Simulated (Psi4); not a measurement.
# N2O (nitrous oxide): TPSSh/cc-pVTZ

What is the vertical ionisation energy of N2O (nitrous oxide) at TPSSh/cc-pVTZ? 

The results are computed with Psi4 1.11.

**Measured values to compare with.**

From NIST CCCBDB, for the gas: dipole moment 0.17 D.

The results are compared with them further down.

**1. The system as given**

N2O has 3 atoms, charge 0, and is taken as a singlet. As SMILES, `N#[N+][O-]`. The coordinates come from a PBE0-D4/def2-TZVP relaxation.

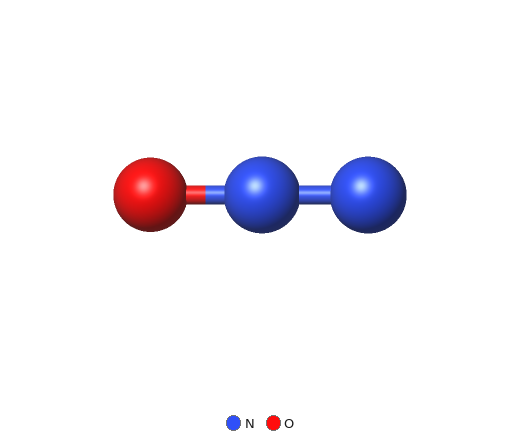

Viewed from a chosen angle; nitrogen blue, oxygen red.

**2. Energy and gradient at TPSSh/cc-pVTZ**

File n2o.dat:

```
memory 1600 MB

molecule {
  N     -0.511700     1.001300    -0.167900
  N     -0.008400     0.016500    -0.002800
  O      0.520100    -1.017800     0.170700
  symmetry c1
  no_reorient
  no_com
}

set puream true
set e_convergence 1e-09
set d_convergence 1e-08
set scf_type pk
set dft_radial_points 99
set dft_spherical_points 590

result, w = gradient("tpssh/cc-pVTZ", return_wfn=True)
print_variables()
```

Command:

```sh
psi4 -n 1 n2o.dat n2o.out
```

n2o.out:

```text
[...]
  Running in c1 symmetry.
[...]
  Nuclear repulsion =   61.347861729966482
[...]
  Multiplicity = 1
[...]
  Nalpha       = 11
  Nbeta        = 11
[...]
    Number of basis functions: 90
[...]
   @RKS iter   1:  -184.64690311057439   -1.21002e-01   5.83761e-03 ADIIS/DIIS
[...]
   @RKS iter  11:  -184.74130201087445   -2.84217e-13   4.56724e-10 DIIS
[...]
    Orbital Energies [Eh]
    ---------------------
    Doubly Occupied:
       1A    -19.152417     2A    -14.469371     3A    -14.337988
       4A     -1.225503     5A     -1.063941     6A     -0.585494
       7A     -0.547498     8A     -0.547498     9A     -0.455957
      10A     -0.327266    11A     -0.327266
[...]
  @RKS Final Energy:  -184.74130201087445
   => Energetics <=
    Nuclear Repulsion Energy =             61.3478617299664819
    One-Electron Energy =                -372.2663098849832295
    Two-Electron Energy =                 146.3755338452654371
    DFT Exchange-Correlation Energy =     -20.1983877011231456
    Empirical Dispersion Energy =           0.0000000000000000
    VV10 Nonlocal Energy =                  0.0000000000000000
    Total Energy =                       -184.7413020108744490
[...]
 Multipole Moments:
 ------------------------------------------------------------------------------------
     Multipole            Electronic (a.u.)      Nuclear  (a.u.)        Total (a.u.)
 ------------------------------------------------------------------------------------
 L = 1.  Multiply by 2.5417464519 to convert [e a0] to [Debye]
 Dipole X            :         -0.9683013            0.9828466            0.0145452
 Dipole Y            :          1.8949446           -1.9233633           -0.0284187
 Dipole Z            :         -0.3178340            0.3225762            0.0047422
 Magnitude           :                                                    0.0322749
[...]
  -Total Gradient:
     Atom            X                  Y                   Z
    ------   -----------------  -----------------  -----------------
       1        0.010527332081    -0.020611796437     0.003462476041
       2       -0.002817922718     0.005536594553    -0.000940276088
       3       -0.007710381332     0.015077092347    -0.002522510863
[...]
```

Wall time 16 s (1 thread of Intel Xeon 6975P-C (Granite Rapids), shared host); peak memory 0.83 GiB.

**3. The doublet cation: a single-point energy at UTPSSh/cc-pVTZ**

File input.in:

```
memory 1600 MB

molecule {
  1 2
  N     -0.511700     1.001300    -0.167900
  N     -0.008400     0.016500    -0.002800
  O      0.520100    -1.017800     0.170700
  symmetry c1
  no_reorient
  no_com
}

set {
  basis cc-pVTZ
  reference uks
  puream true
  e_convergence 1e-09
  d_convergence 1e-08
  scf_type pk
  dft_radial_points 99
  dft_spherical_points 590
  maxiter 100
}

energy_value, wavefunction = energy('tpssh', return_wfn=True)
oeprop(wavefunction, 'DIPOLE', 'MAYER_INDICES', 'MULLIKEN_CHARGES', title='TPSSH')
print_variables()
```

Command:

```sh
psi4 -i input.in -o input.out -n 1
```

input.out:

```text
[...]
  Running in c1 symmetry.
[...]
  Nuclear repulsion =   61.347861729966482
[...]
  Multiplicity = 2
[...]
  Nalpha       = 11
  Nbeta        = 10
[...]
    Number of basis functions: 90
[...]
   @UKS iter   1:  -184.21979284581866    3.06108e-01   4.01096e-03 DIIS/ADIIS
[...]
   @UKS iter  13:  -184.27273855432776   -1.79057e-12   5.03323e-09 DIIS
[...]
   @S^2 Observed:                7.675923036E-01
[...]
    Orbital Energies [Eh]
    ---------------------
    Alpha Occupied:
       1A    -19.598661     2A    -14.830215     3A    -14.750326
       4A     -1.619666     5A     -1.456392     6A     -0.968626
       7A     -0.934070     8A     -0.906422     9A     -0.807677
      10A     -0.746625    11A     -0.701479
    Alpha Virtual:
      12A     -0.399134    13A     -0.375711    14A     -0.241627
      15A      0.006059    16A      0.092462    17A      0.104660
      18A      0.139718    19A      0.189900    20A      0.222859
      21A      0.237871    22A      0.243882    23A      0.379352
      24A      0.393948    25A      0.446523    26A      0.446780
[...]
  @UKS Final Energy:  -184.27273855432776
   => Energetics <=
    Nuclear Repulsion Energy =             61.3478617299664819
    One-Electron Energy =                -363.9362994020063979
    Two-Electron Energy =                 138.1617579973813577
    DFT Exchange-Correlation Energy =     -19.8460588796692079
    Empirical Dispersion Energy =           0.0000000000000000
    VV10 Nonlocal Energy =                  0.0000000000000000
    Total Energy =                       -184.2727385543277592
[...]
 Multipole Moments:
 ------------------------------------------------------------------------------------
     Multipole            Electronic (a.u.)      Nuclear  (a.u.)        Total (a.u.)
 ------------------------------------------------------------------------------------
 L = 1.  Multiply by 2.5417464519 to convert [e a0] to [Debye]
 Dipole X            :         -0.9502018            0.9828466            0.0326448
 Dipole Y            :          1.8595278           -1.9233633           -0.0638354
 Dipole Z            :         -0.3118956            0.3225762            0.0106807
 Magnitude           :                                                    0.0724895
[...]
  Mulliken Charges: (a.u.)
   Center  Symbol    Alpha    Beta     Spin     Total
       1     N     3.58819  3.15394  0.43426  0.25787
       2     N     3.18391  3.30032 -0.11641  0.51577
       3     O     4.22790  3.54574  0.68216  0.22636
   Total alpha = 11.00000, Total beta = 10.00000, Total charge =  1.00000
  Mayer Bond Indices:
  Total Bond Index:
  Irrep: 1 Size: 3 x 3
[...]
```

Wall time 20 s (1 thread of Intel Xeon 6975P-C (Granite Rapids), shared host); peak memory 0.85 GiB.

**4. What came out**

Level: TPSSh/cc-pVTZ.

| quantity | value |
| --- | --- |
| singlet N2O: total energy | -184.74130 Eh |
| singlet N2O: dipole moment | 0.08 D |
| singlet N2O: HOMO energy | -8.91 eV |
| singlet N2O: LUMO energy | -0.64 eV |
| singlet N2O: HOMO–LUMO gap | 8.27 eV |
| singlet N2O: largest force on an atom | 1.203 eV/Å |
| doublet cation: total energy | -184.27274 Eh |
| doublet cation: HOMO energy (highest over α and β) | -18.68 eV |
| doublet cation: LUMO energy (lowest over α and β) | -16.56 eV |
| doublet cation: ⟨S²⟩ | 0.768 |
| vertical ionisation energy (to the doublet cation) | 12.750 eV |

**Reading.** Removing an electron at fixed nuclei costs 12.75 eV (294 kcal/mol). The largest force (singlet N2O) is 1.20 eV/Å: the shape isn't a stationary point for this species at this level. −ε(HOMO) before ionisation, 8.91 eV, is 3.84 eV below this ionisation energy. At TPSSh/cc-pVTZ: The measured dipole moment is 0.17 D (NIST CCCBDB); the computed value is 0.09 D (52 %) too low.
